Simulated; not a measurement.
# A series of single points on LiCNO

System: LiCNO (R3m, 4 atoms in the cell).
Method: DFT LDA, scalar-relativistic, plane waves, PAW, no spin polarisation.

The 6 runs differ only in the geometry, by a strain of the cell at fixed fractional positions. Against run 3, the strain is εxx = 0.75 η, εyy = 0.75 η and εzz = η. The structure derives from a Materials Project entry.

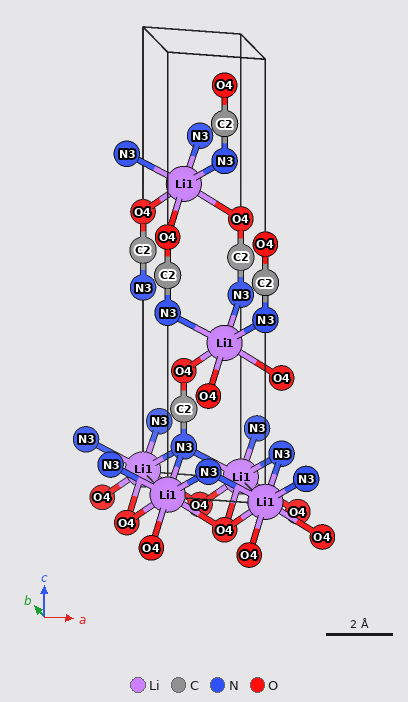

Figure 1. The structure of run 3 (ball-and-stick view of the cell 3 times as large as that of the calculation, set on its symmetry axes, seen slightly off an axis; bonded neighbours outside the cell are drawn too; atoms are numbered from 1 in the order of the input).

### Input of run 3
```yaml
crystal:
  lattice:
    - [1.5551, 0.8978374036, 4.6861117175]
    - [-1.5551, 0.8978374036, 4.6861117175]
    - [0.0, -1.7956748072, 4.6861117175]
  atoms:
    - { symbol: Li, position: [0.0044935223, 0.0044935223, 0.0044935223] }
    - { symbol: C, position: [0.497791382, 0.497791382, 0.497791382] }
    - { symbol: "N", position: [0.413681784, 0.413681784, 0.413681784] }
    - { symbol: O, position: [0.5840333117, 0.5840333117, 0.5840333117] }
basis:
  ecutwfc: 520.0
kpoints:
  mp_grid: { grid: [9, 9, 9] }
hamiltonian:
  xc: lda
scf:
  occupations: { method: gaussian, width: 0.05 }
output:
  forces: true
  stress: true
  eigenvalues: true
```

Command:
```bash
dft run input.yaml --threads 1 --pin off --max-ram 2048MiB --backend cpu --events-out ev --progress --plain --runs-dir out
```

Run 4 differs from it as follows:
```diff
-    - [1.5551, 0.8978374036, 4.6861117175]
-    - [-1.5551, 0.8978374036, 4.6861117175]
-    - [0.0, -1.7956748072, 4.6861117175]
+    - [1.57385, 0.9086627212, 4.7611]
+    - [-1.57385, 0.9086627212, 4.7611]
+    - [0.0, -1.8173254423, 4.7611]
```

### Results, with one run withheld

| run | strain parameter η (%) | free energy per atom, from the lowest run given (meV) | pressure (GPa) | gap on the mesh (eV) |
| --- | --- | --- | --- | --- |
| 1 | −3.2002 | 46.44 | 17.57 | 4.91 |
| 2 | −1.6013 | 11.62 | 8.27 | 4.77 |
| 3 | 0.0000 | 0.00 | 0.42 | 4.63 |
| 4 | 1.5991 | ? | ? | ? |
| 5 | 3.2003 | 35.87 | −11.67 | 4.35 |
| 6 | 4.7993 | 78.68 | −16.22 | 4.22 |

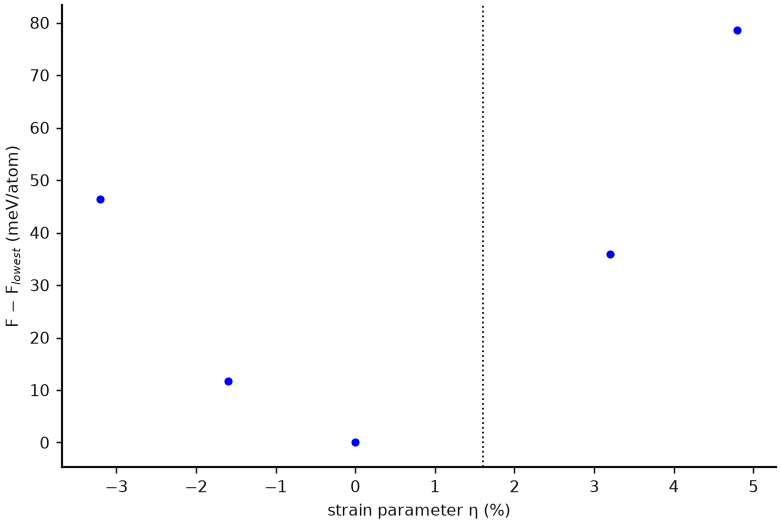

Figure 2. Free energy per atom of the runs given; the dotted line marks run 4.

What should run 4 give?

A cubic polynomial in the coordinate, fitted to the 5 runs given, misses them by at most 0.06 meV per atom. With x = η − 0.6396, it reads F = 1.1598 + 4.3967 x + 3.8346 x² − 0.09906 x³ (meV per atom). At run 4 it gives 8.82 meV per atom, and the run itself gives 8.90. The fit has its minimum at η = 0.0785 %. The gap on the mesh goes, without turning, from 4.91 eV in run 1 to 4.22 eV in run 6; run 4 has 4.49 eV. These are gaps of this functional on this mesh, which can miss the band edges; they aren't the measured gap.

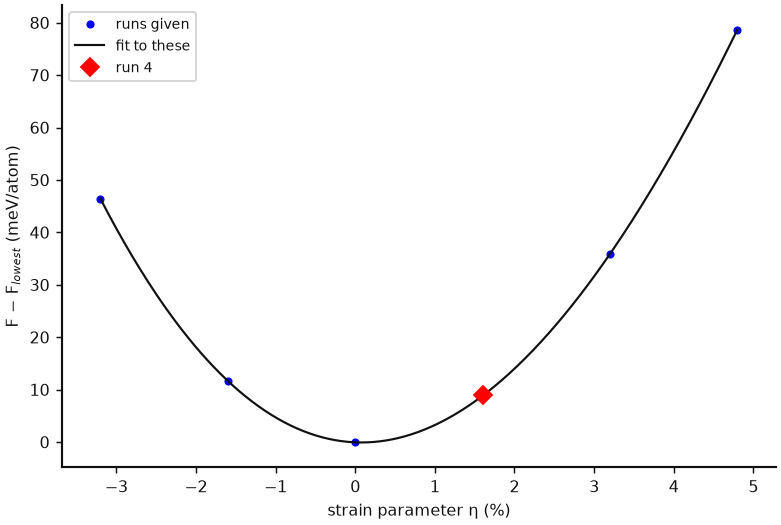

Figure 3. The fit and the withheld run.

### Output, shortened to warnings, some set-up lines, iterations and results (run 4)
```
Basis set: ecut = 520 eV, 1091 PW (Γ), FFT grids on a1−a3, a2−a3, a3
Symmetry: 6 space group operations
k-points: 85 of 729 (time reversal used)
Initial density: superposition of atomic densities (neutral atoms: chi_scale 0, normalization atom), corrected by the library's trained network
[...]
SCF iter   1: F=—  HF=-1375.118142 eV  |F-HF|=—  |Δ(HF+E_count)|=         —  Δρ=1.12e-2  dr2=4.96e-2  ethr=1.77e-3  ⟨swp⟩=6.0  Hψ=6103  notcnv=0
SCF iter   2: F=—  HF=-1375.099944 eV  |F-HF|=—  |Δ(HF+E_count)|=   1.82e-2  Δρ=3.49e-3  dr2=2.78e-3  ethr=2.76e-4  ⟨swp⟩=2.9  Hψ=2842  notcnv=0
SCF iter   3: F=—  HF=-1375.098336 eV  |F-HF|=—  |Δ(HF+E_count)|=   1.61e-3  Δρ=8.48e-4  dr2=1.50e-4  ethr=1.54e-5  ⟨swp⟩=2.0  Hψ=1236  notcnv=0
SCF iter   4: F=—  HF=-1375.098268 eV  |F-HF|=—  |Δ(HF+E_count)|=   6.80e-5  Δρ=1.10e-4  dr2=2.41e-6  ethr=8.35e-7  ⟨swp⟩=2.1  Hψ=1818  notcnv=0
SCF iter   5: F=—  HF=-1375.098267 eV  |F-HF|=—  |Δ(HF+E_count)|=   1.25e-6  Δρ=2.61e-5  dr2=1.46e-7  ethr=1.34e-8  ⟨swp⟩=2.0  Hψ=1618  notcnv=0
SCF iter   6: F=-1375.098267 eV  HF=-1375.098267 eV  |F-HF|=3.16e-9  |Δ(HF+E_count)|=   1.88e-8  Δρ=3.56e-6  dr2=4.37e-9  ethr=5.56e-10  ⟨swp⟩=4.8  Hψ=4254  notcnv=0
SCF 1 converged in 6 iterations: F = -1375.098267 eV  dr2 = 4.37e-9
SCF converged after 6 iterations
Free energy (F): -1375.098267 eV
Harris-Foulkes:  -1375.098267 eV  (|F-HF|=3.16e-9)
Internal energy: -1375.098267 eV  (E = F + TS)
E sigma→0 (E₀):  -1375.098267 eV
Fermi energy:    4.477501 eV
--- Per-component energies (eV) ---
  E_band       = -162.945521
  E_kinetic    = 412.576336
  E_local      = -936.174160  (includes V_loc(G=0)·N_el)
  E_nonlocal   = 94.872854
  E_hartree    = 290.074176
  E_xc         = -186.663614
  E_vxc        = -237.627031  (∫ρ·V_xc dr)
  E_paw        = -376.248782  (= ΣΔE_a)
  E_vpaw       = -76.743149  (= ΣTr[D̂ρ^β])
  E_aug_tail   = 0.000690  (compensation charges beyond the density's cutoff)
  E_ewald      = -673.775564
  E_core_change = 0.239798  (= ΣΔE_core)
  E_smearing   = -0.000000  (= −TS)
  E_closure    = -0.000000  (closes the sum)
  Σ components = -1375.098267   (vs F -1375.098267, Δ=0.00e0)
--- Forces (eV/Å), atoms counted from 1 ---
  atom   1  Li     0.00000000     0.00000000     0.01061873
  atom   2  C      0.00000000    -0.00000000    -0.38118442
  atom   3  N      0.00000000     0.00000000     1.77278796
  atom   4  O      0.00000000    -0.00000000    -1.40229206
  max |Σ_I F_I| component: 6.98e-5 eV/Å
--- Stress (GPa, compression-positive) ---
       -0.547437       0.000000      -0.000000
        0.000000      -0.547437      -0.000000
       -0.000000      -0.000000     -17.423191
  P = ⅓ Tr σ = -6.1727 GPa (-61.727 kbar)
```

Time and hardware: 6 timed runs behind this (LDA single point; inputs of 4 atoms) took 2.3 to 2.8 s of wall time each (median 2.4 s), on one thread of Intel Xeon 6975P-C (Granite Rapids). The hosts were shared with other jobs. The program was a development build.
